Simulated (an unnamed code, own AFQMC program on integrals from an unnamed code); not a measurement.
# CH₂Si (singlet): AFQMC on the coupled-cluster ladder at scale of all distances = 1.279, cc-pVDZ, part 2 of 2

unnamed code, Gaussian basis, and an in-house AFQMC program on its integrals; all values are calculated; cc-pVDZ, frozen cores. The steps go on from the part before.

### 13 CCSDT(Q) on UHF

in.yaml

```yaml
crystal:
  periodic: [false, false, false]
  atoms:
    - {symbol: Si, position_ang: [0.000000, 0.000000, 0.600694]}
    - {symbol: C, position_ang: [0.000000, 0.000000, -1.668954]}
    - {symbol: H, position_ang: [0.000000, 1.625967, 1.574755]}
    - {symbol: H, position_ang: [0.000000, -1.625967, 1.574755]}
basis:
  gaussian: {orbitals: cc-pVDZ}
magnetization: {spin_polarized: true, initial_magnetization: 0}
correlation: {method: ccsdt_q, electrons: outside_noble_gas}
```

Command:

```bash
$ dft run in.yaml --threads 1 --pin off --events-out ev --progress --plain --max-ram 1382MiB
```

The program printed, shortened:

```text
Functional definition: HF
  name "HF"
  cite "Fock, Z. Phys. 61, 126 (1930) doi:10.1007/BF01340294"
  parent pbe
[...]
774 factors; integrals over basis functions are off by at most 2.0e-7 eV
[...]
mean field -8915.94859216 eV, -327.6550673150 hartree, gradient 2.3e-6 eV, S^2 1.372934; 31 other end points of the search recorded, 0 dependent functions left out
determinant -8915.94859216 eV, -327.6550673150 hartree, with singles and doubles -8921.88000917 eV, -327.8730428696 hartree
determinant -8915.83803759 eV, -327.6510045095 hartree, with singles and doubles -8921.81757358 eV, -327.8707484040 hartree
determinant -8915.22823081 eV, -327.6285945236 hartree, with singles and doubles -8920.67326615 eV, -327.8286958814 hartree
determinant -8914.75929245 eV, -327.6113613566 hartree, with singles and doubles -8920.39448607 eV, -327.8184509025 hartree
[...]
determinant -8913.61164703 eV, -327.5691861655 hartree, with singles and doubles -8920.13410180 eV, -327.8088819572 hartree
determinant -8915.94859216 eV, -327.6550673150 hartree, with singles and doubles -8921.91600540 eV, -327.8743657065 hartree
determinant -8915.83803759 eV, -327.6510045095 hartree, with singles and doubles -8921.90853394 eV, -327.8740911355 hartree
[...]
6 core orbitals not correlated: weight in the atoms' cores, before any rotation towards them, 1.000 or more for the frozen orbitals, at most 0.000 for the correlated occupied ones
reference -8915.83803759 eV, -327.6510045095 hartree; 5, 5 occupied and 31, 31 virtual orbitals, 774 factors
second order -4.28453658 eV of doubles, -0.00000000 eV of singles
cycle   1  -5.16350353 eV  change   -8.8e-1 eV  update   1.2e-1
[...]
cycle  39  -6.62160388 eV  change    3.1e-8 eV  update   4.2e-7
perturbative correction -0.07828064 eV, -0.0028767606 hartree
Total energy: -8922.53792212 eV, -327.8972207245 hartree
```

Wall time 31 s (1 thread of Arm Neoverse V2, shared host).

From the report: ⟨S²⟩ of the determinant 1.190 (pure singlet: 0.00); correlation -6.6999 eV; T1 0.125; largest double amplitude 0.42. The determinant is far from a pure spin state, so its energy mixes those of several spin states (harmless only where they are near-degenerate, as at dissociation).

### 14 Phaseless AFQMC, CISD trial on UHF

It reads the integrals that the CCSD(T) run on this determinant wrote.

Command:

```bash
$ afqmc ham --method phaseless --trial cisd --walkers 60 --populations 1 --least-time 40 --time-step 0.005 --steps-per-block 50 --equilibration-blocks 40 --max-blocks 300 --target-error 0.00076 --factor-cut 1e-05 --start spin_pure --seed 3979 --release-times 0.24,0.51,0.99,1.62,2.4 --release-step 0.03 --release-every 4 --taylor-order 6
```

The program printed:

```text
orbitals 36  electrons 5 5  factors 255 of 406
reference energy -327.65100387 Eh
CCSD correlation -0.22308519 Eh in 19 cycles, weight of the determinant in the CISD state 0.6895
energy of the start -327.811666 Eh
 block  time / (1/Eh)  mean weight  energy / Eh
     1     0.250  0.9992  -327.832411
     2     0.500  1.0003  -327.846786
     3     0.750  0.9981  -327.858880
     4     1.000  1.0000  -327.863639
     5     1.250  1.0015  -327.862769
     6     1.500  1.0018  -327.875905
     7     1.750  1.0014  -327.884107
     8     2.000  0.9997  -327.884345
     9     2.250  1.0000  -327.886278
    10     2.500  0.9990  -327.885926
    17     4.250  0.9986  -327.882342
    25     6.250  0.9998  -327.892564
    33     8.250  1.0004  -327.892911
    41    10.250  0.9995  -327.909658
    49    12.250  1.0021  -327.897596
    57    14.250  0.9986  -327.885194
    65    16.250  0.9980  -327.885949
    73    18.250  1.0010  -327.887139
    81    20.250  1.0000  -327.882201
    89    22.250  0.9986  -327.884981
    97    24.250  0.9863  -327.882236
   105    26.250  0.9986  -327.887874
   113    28.250  1.0007  -327.896733
   121    30.250  0.9992  -327.890353
   129    32.250  1.0026  -327.888481
   137    34.250  1.0015  -327.886003
   145    36.250  0.9983  -327.891716
   153    38.250  0.9981  -327.894572
   161    40.250  1.0011  -327.893043
   169    42.250  0.9995  -327.897059
   177    44.250  0.9980  -327.897030
   185    46.250  0.9969  -327.891068
   193    48.250  1.0008  -327.882847
   201    50.250  1.0001  -327.898363
   209    52.250  1.0007  -327.890070
   217    54.250  0.9990  -327.883686
   225    56.250  0.9997  -327.901856
   233    58.250  1.0002  -327.886615
   241    60.250  1.0007  -327.887496
   249    62.250  0.9972  -327.876121
   257    64.250  1.0015  -327.882095
   265    66.250  1.0019  -327.904453
   273    68.250  1.0012  -327.886303
   281    70.250  0.9988  -327.887885
   289    72.250  0.9992  -327.873065
   297    74.250  0.9984  -327.893363
   305    76.250  0.9993  -327.892633
   313    78.250  0.9983  -327.883234
   321    80.250  1.0004  -327.881937
   329    82.250  0.9979  -327.897107
   337    84.250  1.0002  -327.894012
blocks merged  error / Eh  count
     1  0.000487  300
     2  0.000577  150
     4  0.000677  75
     8  0.000724  37
    16  0.000890  18
    32  0.000662  9
released: time / (1/Eh)  energy / Eh  error  mean overlap
  0.24  -327.892380  0.001020  0.9993
  0.51  -327.892685  0.000763  1.0007
  0.99  -327.891585  0.001027  1.0210
  1.62  -327.893274  0.001929  1.0352
  2.40  -327.897411  0.002538  1.0116
energy -327.891461 +/- 0.000890 Eh
```

Energy -8922.3812 ± 0.0242 eV. Caveats: constraint bias not in the error.

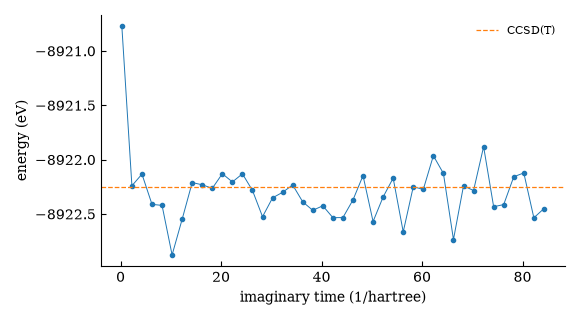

Block energies along the walk.

### 15 AFQMC on the ladder

On the RHF determinant, counted from CCSDT(Q) (a yardstick, not exact):

| level | energy (eV) | from CCSDT(Q) (kcal/mol) | statistical error (kcal/mol) |
| --- | --- | --- | --- |
| HF | -8914.4529 | +186.99 |  |
| MP2 | -8920.4379 | +48.97 |  |
| CCSD | -8921.8782 | +15.76 |  |
| CCSD(T) | -8922.4549 | +2.46 |  |
| CCSDT(Q) | -8922.5615 | 0.00 |  |
| Phaseless AFQMC, CISD trial, step 0.005, 60 walkers | -8922.3277 | +5.39 | 0.76 |

On the UHF determinant, counted from CCSDT(Q) (a yardstick, not exact):

| level | energy (eV) | from CCSDT(Q) (kcal/mol) | statistical error (kcal/mol) |
| --- | --- | --- | --- |
| HF | -8915.8380 | +154.50 |  |
| MP2 | -8920.1225 | +55.70 |  |
| CCSD | -8921.9085 | +14.51 |  |
| CCSD(T) | -8922.2485 | +6.67 |  |
| CCSDT(Q) | -8922.5379 | 0.00 |  |
| Phaseless AFQMC, CISD trial, step 0.005, 60 walkers | -8922.3812 | +3.61 | 0.56 |

The functionals' totals stand on their own zeros and serve differences with other points: PBE -8932.831 eV; r2SCAN -8936.738 eV; PBE0 -8933.228 eV; B3LYP -8938.713 eV; wB97M-V -8936.421 eV; B2PLYP -8933.197 eV.

### 16 Results

What follows sums up all 2 parts.

| quantity | value |
| --- | --- |
| CCSD(T) on RHF from CCSDT(Q) | +2.46 kcal/mol |
| Phaseless AFQMC, CISD trial on RHF from CCSDT(Q) | +5.39 ± 0.76 kcal/mol |
| CCSD(T) on UHF from CCSDT(Q) | +6.67 kcal/mol |
| Phaseless AFQMC, CISD trial on UHF from CCSDT(Q) | +3.61 ± 0.56 kcal/mol |

On RHF the phaseless walk with the CISD trial lies +5.39 kcal/mol from CCSDT(Q), 7 times its error bar. On UHF the phaseless walk with the CISD trial lies +3.61 kcal/mol from CCSDT(Q), 6 times its error bar. Error bars are statistical and leave out the constraint, the time step and what remains of the start.
